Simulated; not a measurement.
## LaFeAsO: single-point calculation (part 1 of 3)

LaFeAsO (8 atoms in the cell), computed with DFT LDA, scalar-relativistic, plane waves, PAW; levels and slopes on a dense k mesh at the converged density, spin-polarised.

The structure derives from an entry of the Crystallography Open Database. Figures and captions count atoms from 1; the log counts them from 0 in places.

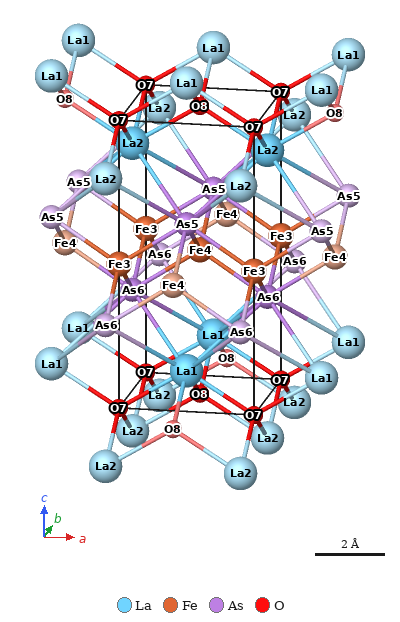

Figure 1. The structure (ball-and-stick view of the cell of the calculation, seen slightly off an axis; neighbours outside the cell are drawn fainter; atoms are numbered from 1 in the order of the input).

## Input file
```yaml
crystal:
  lattice:
    - [4.03533, 0.0, 0.0]
    - [0.0, 4.03533, 0.0]
    - [0.0, 0.0, 8.7409]
  atoms:
    - { symbol: La, position: [0.5, 0.0, 0.14154] }
    - { symbol: La, position: [0.0, 0.5, 0.85846] }
    - { symbol: Fe, position: [0.0, 0.0, 0.5], spin: 4.0 }
    - { symbol: Fe, position: [0.5, 0.5, 0.5], spin: 4.0 }
    - { symbol: As, position: [0.5, 0.0, 0.6512] }
    - { symbol: As, position: [0.0, 0.5, 0.3488] }
    - { symbol: O, position: [0.0, 0.0, 0.0] }
    - { symbol: O, position: [0.5, 0.5, 0.0] }
basis:
  ecutwfc: 420
kpoints:
  mp_grid: { grid: [10, 10, 6] }
hamiltonian:
  xc: lda
  pseudopotentials: { kind: paw }
scf:
  occupations: { method: gaussian, width: 0.05 }
output:
  forces: true
  eigenvalues: true
  eigenstates:
    nscf_kmesh: { grid: [26, 26, 12] }
    top_band: c6
    de_dk: true
    localisation: true
  stress: true
  populations: true
checkpoint:
  write: ck
  compress: false
  write_wavefunctions: false
  write_every: 100000
magnetization:
  spin_polarized: true
```

Launched with:
```bash
dft run input.yaml --threads 2 --pin off --max-ram 5120MiB --backend cpu --events-out ev --progress --plain --runs-dir out
```

## Log
```
La: projections on atomic orbitals take those of the free atom [Kr 4d10] 4f0 5s2 5p6 5d1 6s2, of charge +0.00 (hamiltonian.pseudopotentials.projection_atoms); the dataset's partial waves leave at most 1.9e-5 of an orbital's norm unspanned inside its sphere
Engine: dft, aarch64-unknown-linux-gnu
Pseudopotentials: kind: paw
Pseudopotential: La, paw, valence charge 11, recommended cutoff 420 eV (normal), La.paw
Pseudopotential: Fe, paw, valence charge 16, recommended cutoff 420 eV (normal), Fe.paw
Pseudopotential: As, paw, valence charge 15, recommended cutoff 420 eV (normal), As.paw
Pseudopotential: O, paw, valence charge 6, recommended cutoff 420 eV (normal), O.paw
Functional definition: SPW92
  exchange = slater_x
  correlation = pw_c
Crystal: 8 atoms, lattice volume = 142.336 Å³
Basis set: ecut = 420 eV, 2773 PW (Γ)
Bands: 63, of which v1, the nominal top of the filled ones, is band 48 counted from 1 (47 counted from 0)
Symmetry: 16 space group operations
Space group: P4/nmm (ITA 129), of the structure as read, at distance tolerance 5.2e-5 Å
Magnetic group: BNS 129.411 (UNI 1071), of the structure as read, at distance tolerance 5.2e-5 Å
k-points: 84 of 600
Non-local potential: La, projectors of the file, l = 0: 3, l = 1: 2, l = 2: 2, l = 3: 3
Non-local potential: Fe, projectors of the file, l = 0: 3, l = 1: 2, l = 2: 3, l = 3: 1
Non-local potential: As, projectors of the file, l = 0: 2, l = 1: 2, l = 2: 3, l = 3: 1
Non-local potential: O, projectors of the file, l = 0: 2, l = 1: 2, l = 2: 1
PAW form: soft (Blöchl's): semilocal exchange-correlation on the pseudo side does not see the compensation charge
PAW frozen core: La, regenerated for the run's functional, and the local potential with it (the file was generated under x = pbe(κ = 0.804, μ = 0.2195149727645171), c = pbe(β = 0.06672455060314922))
PAW frozen core: Fe, regenerated for the run's functional, and the local potential with it (the file was generated under x = pbe(κ = 0.804, μ = 0.2195149727645171), c = pbe(β = 0.06672455060314922))
PAW frozen core: As, regenerated for the run's functional, and the local potential with it (the file was generated under x = pbe(κ = 0.804, μ = 0.2195149727645171), c = pbe(β = 0.06672455060314922))
PAW frozen core: O, regenerated for the run's functional, and the local potential with it (the file was generated under x = pbe(κ = 0.804, μ = 0.2195149727645171), c = pbe(β = 0.06672455060314922))
PAW one-centre angular grid: La, 590 points (default); XC on 64 Gauss nodes
PAW one-centre angular grid: Fe, 590 points (default); XC on 64 Gauss nodes
PAW one-centre angular grid: As, 590 points (default); XC on 64 Gauss nodes
PAW one-centre angular grid: O, 110 points (default); XC on 64 Gauss nodes
Initial density: superposition of atomic densities (chi_scale 0.1, normalization cell, long waves kept (reshape's long-wave potential 0.64 eV rms))
Starting moments: Σ|m| = 8 μB on 2 of 8 sites
Initial wavefunctions: pseudopotential atomic-orbital guess
Functional: x = slater, c = lda
SCF iter   1: F=—  HF=-31659.541098 eV  |F-HF|=—  |Δ(HF+E_count)|=         —  Δρ=7.10e-2 (↑7.10e-2 ↓6.17e-2)  dr2=1.00e1  dr2_m=4.03e0  M=4.990 μB ∫|m|=5.234 μB  β_m=0.30  ethr=3.10e-3  ⟨swp⟩=6.2  Hψ=37628  notcnv=0
Mixer restart at iter 1: flushing history
preconditioner: auto → Kerker (q_TF=auto, 2.555 Å⁻¹)  [metal: Δε(μ)=0.002 eV  Ē_g=8.888 eV  σ=0.050 eV  W_gap=0.03  n_scr=38 (ndim 8)  ℏωp=23.3 eV  f_vac=0.000  D(μ)=7.32/eV (n_scr^D=56)]
spin=Collinear: Kerker preconditioning applied to the charge; magnetization (m = ρ↑ − ρ↓) channel mixes plain (no charge-response kernel on spin).
SCF iter   2: F=—  HF=-31658.720589 eV  |F-HF|=—  |Δ(HF+E_count)|=   8.21e-1  Δρ=5.80e-2 (↑5.49e-2 ↓5.80e-2)  dr2=3.57e0  dr2_m=3.90e0  M=4.196 μB ∫|m|=4.590 μB  β_m=0.65  ethr=3.10e-3  ⟨swp⟩=2.6  Hψ=17934  notcnv=0  defer=1470
SCF iter   3: F=—  HF=-31660.835121 eV  |F-HF|=—  |Δ(HF+E_count)|=         —  Δρ=8.52e-2 (↑8.52e-2 ↓8.44e-2)  dr2=3.21e0  dr2_m=9.18e0  M=0.876 μB ∫|m|=1.714 μB  β_m=0.65  ethr=3.10e-3  ⟨swp⟩=2.7  Hψ=13975  notcnv=0  defer=1479
Mixer restart at iter 3: flushing history
SCF iter   4: F=—  HF=-31660.174724 eV  |F-HF|=—  |Δ(HF+E_count)|=   6.60e-1  Δρ=4.82e-2 (↑3.63e-2 ↓4.82e-2)  dr2=2.68e0  dr2_m=2.26e0  M=0.574 μB ∫|m|=1.134 μB  β_m=0.82  ethr=3.10e-3  ⟨swp⟩=2.3  Hψ=15001  notcnv=0  defer=1680
SCF iter   5: F=—  HF=-31659.922838 eV  |F-HF|=—  |Δ(HF+E_count)|=   2.52e-1  Δρ=2.84e-2 (↑2.84e-2 ↓2.10e-2)  dr2=2.95e0  dr2_m=2.51e-2  M=0.233 μB ∫|m|=0.448 μB  β_m=0.62  ethr=2.79e-3  ⟨swp⟩=4.0  Hψ=18329  notcnv=0  defer=1682
SCF iter   6: F=—  HF=-31659.713782 eV  |F-HF|=—  |Δ(HF+E_count)|=   2.09e-1  Δρ=4.37e-3 (↑3.81e-3 ↓4.37e-3)  dr2=7.88e-1  dr2_m=6.85e-3  M=0.189 μB ∫|m|=0.336 μB  β_m=0.70  ethr=2.79e-3  ⟨swp⟩=3.0  Hψ=19970  notcnv=0  defer=1685
SCF iter   7: F=—  HF=-31659.621150 eV  |F-HF|=—  |Δ(HF+E_count)|=   9.26e-2  Δρ=6.97e-3 (↑6.50e-3 ↓6.97e-3)  dr2=3.10e-1  dr2_m=2.02e-4  M=0.116 μB ∫|m|=0.169 μB  β_m=0.60  ethr=8.21e-4  ⟨swp⟩=3.0  Hψ=13910  notcnv=0  defer=1685
SCF iter   8: F=—  HF=-31659.601079 eV  |F-HF|=—  |Δ(HF+E_count)|=   2.01e-2  Δρ=2.14e-3 (↑1.83e-3 ↓2.14e-3)  dr2=5.84e-2  dr2_m=8.30e-4  M=0.052 μB ∫|m|=0.059 μB  β_m=0.78  ethr=3.23e-4  ⟨swp⟩=3.3  Hψ=16776  notcnv=0  defer=1629
SCF iter   9: F=—  HF=-31659.586520 eV  |F-HF|=—  |Δ(HF+E_count)|=   1.46e-2  Δρ=2.08e-3 (↑2.08e-3 ↓1.44e-3)  dr2=2.51e-2  dr2_m=1.72e-4  M=0.061 μB ∫|m|=0.080 μB  β_m=0.89  ethr=6.08e-5  ⟨swp⟩=2.1  Hψ=14466  notcnv=0  defer=1629
SCF iter  10: F=—  HF=-31659.586396 eV  |F-HF|=—  |Δ(HF+E_count)|=   1.25e-4  Δρ=1.75e-3 (↑1.75e-3 ↓9.60e-4)  dr2=1.24e-2  dr2_m=2.16e-4  M=0.070 μB ∫|m|=0.093 μB  β_m=0.94  ethr=2.62e-5  ⟨swp⟩=2.0  Hψ=11812  notcnv=0  defer=1629
SCF iter  11: F=—  HF=-31659.586465 eV  |F-HF|=—  |Δ(HF+E_count)|=   6.92e-5  Δρ=9.23e-4 (↑7.23e-4 ↓9.23e-4)  dr2=1.02e-4  dr2_m=8.73e-4  M=0.101 μB ∫|m|=0.136 μB  β_m=0.97  ethr=1.29e-5  ⟨swp⟩=2.0  Hψ=13266  notcnv=0  defer=1629
SCF iter  12: F=—  HF=-31659.586481 eV  |F-HF|=—  |Δ(HF+E_count)|=   1.63e-5  Δρ=6.55e-4 (↑6.55e-4 ↓3.52e-4)  dr2=2.31e-4  dr2_m=3.27e-4  M=0.141 μB ∫|m|=0.197 μB  β_m=0.70  ethr=1.07e-7  ⟨swp⟩=2.7  Hψ=20113  notcnv=0  defer=1619
SCF iter  13: F=—  HF=-31659.586530 eV  |F-HF|=—  |Δ(HF+E_count)|=   4.89e-5  Δρ=3.32e-4 (↑1.29e-4 ↓3.32e-4)  dr2=2.12e-4  dr2_m=4.00e-5  M=0.172 μB ∫|m|=0.248 μB  β_m=0.73  ethr=1.07e-7  ⟨swp⟩=2.2  Hψ=18552  notcnv=0  defer=1619
SCF iter  14: F=—  HF=-31659.586472 eV  |F-HF|=—  |Δ(HF+E_count)|=   5.82e-5  Δρ=1.49e-4 (↑7.83e-5 ↓1.49e-4)  dr2=2.58e-5  dr2_m=1.40e-5  M=0.171 μB ∫|m|=0.248 μB  β_m=0.86  ethr=1.07e-7  ⟨swp⟩=2.0  Hψ=17309  notcnv=0  defer=1619
SCF iter  15: F=—  HF=-31659.586469 eV  |F-HF|=—  |Δ(HF+E_count)|=   2.90e-6  Δρ=1.39e-4 (↑1.39e-4 ↓9.84e-5)  dr2=4.17e-6  dr2_m=1.80e-5  M=0.162 μB ∫|m|=0.233 μB  β_m=0.70  ethr=2.68e-8  ⟨swp⟩=3.0  Hψ=19686  notcnv=0  defer=1619
SCF iter  16: F=—  HF=-31659.586467 eV  |F-HF|=—  |Δ(HF+E_count)|=   1.83e-6  Δρ=4.90e-5 (↑3.89e-5 ↓4.90e-5)  dr2=2.92e-7  dr2_m=2.50e-6  M=0.166 μB ∫|m|=0.239 μB  β_m=0.82  ethr=4.35e-9  ⟨swp⟩=2.0  Hψ=15773  notcnv=0  defer=1619
SCF iter  17: F=—  HF=-31659.586467 eV  |F-HF|=—  |Δ(HF+E_count)|=   2.27e-7  Δρ=1.05e-5 (↑6.78e-6 ↓1.05e-5)  dr2=1.25e-7  dr2_m=7.85e-8  M=0.167 μB ∫|m|=0.241 μB  β_m=0.79  ethr=3.05e-10  ⟨swp⟩=2.1  Hψ=18539  notcnv=0  defer=1619
SCF iter  18: F=—  HF=-31659.586467 eV  |F-HF|=—  |Δ(HF+E_count)|=   2.00e-8  Δρ=7.36e-6 (↑7.36e-6 ↓4.65e-6)  dr2=2.52e-8  dr2_m=4.50e-8  M=0.167 μB ∫|m|=0.242 μB  β_m=0.77  ethr=1.30e-10  ⟨swp⟩=2.1  Hψ=14907  notcnv=0  defer=1619
SCF iter  19: F=—  HF=-31659.586467 eV  |F-HF|=—  |Δ(HF+E_count)|=   1.84e-9  Δρ=5.48e-7 (↑5.17e-7 ↓5.48e-7)  dr2=2.49e-9  dr2_m=3.00e-11  M=0.167 μB ∫|m|=0.242 μB  β_m=0.89  ethr=2.63e-11  ⟨swp⟩=2.0  Hψ=15862  notcnv=0  defer=1619
SCF iter  20: F=—  HF=-31659.586467 eV  |F-HF|=—  |Δ(HF+E_count)|=  2.47e-10  Δρ=5.25e-7 (↑3.31e-7 ↓5.25e-7)  dr2=5.93e-10  dr2_m=1.97e-10  M=0.167 μB ∫|m|=0.242 μB  β_m=0.91  ethr=2.60e-12  ⟨swp⟩=2.1  Hψ=13003  notcnv=0  defer=1619
SCF iter  21: F=—  HF=-31659.586467 eV  |F-HF|=—  |Δ(HF+E_count)|=  1.16e-10  Δρ=1.38e-7 (↑1.38e-7 ↓1.14e-7)  dr2=9.55e-11  dr2_m=1.71e-12  M=0.167 μB ∫|m|=0.242 μB  β_m=0.95  ethr=1.00e-12  ⟨swp⟩=2.0  Hψ=12671  notcnv=0  defer=1619
SCF iter  22: F=—  HF=-31659.586467 eV  |F-HF|=—  |Δ(HF+E_count)|=  1.46e-11  Δρ=6.14e-8 (↑6.14e-8 ↓3.32e-8)  dr2=7.81e-12  dr2_m=8.73e-13  M=0.167 μB ∫|m|=0.242 μB  β_m=0.85  ethr=1.00e-12  ⟨swp⟩=1.8  Hψ=11152  notcnv=0  defer=1619
SCF iter  23: F=-31659.586467 eV  HF=-31659.586467 eV  |F-HF|=7.28e-12  |Δ(HF+E_count)|=  1.09e-11  Δρ=1.62e-8 (↑1.62e-8 ↓1.50e-8)  dr2=1.90e-12  dr2_m=4.37e-15  M=0.167 μB ∫|m|=0.242 μB  ethr=1.00e-12  ⟨swp⟩=11.8  Hψ=66401  notcnv=0
SCF 1 converged in 23 iterations: F = -31659.586467 eV  dr2 = 1.90e-12
  greatest PAW one-centre occupation: 1.001 electrons in one spin orbital (limit 2), on the Fe atom at site 3 (counted from 0), in its partial waves of l = 1
Starting moments: Σ|m| = 9.74 μB on 4 of 8 sites
```

Run time: the run behind this (8 atoms in its input) took 20 min (wall time) on 2 threads of Arm Neoverse N1, with a peak memory of 4.3 GiB. The host was shared, and the program was a development build.
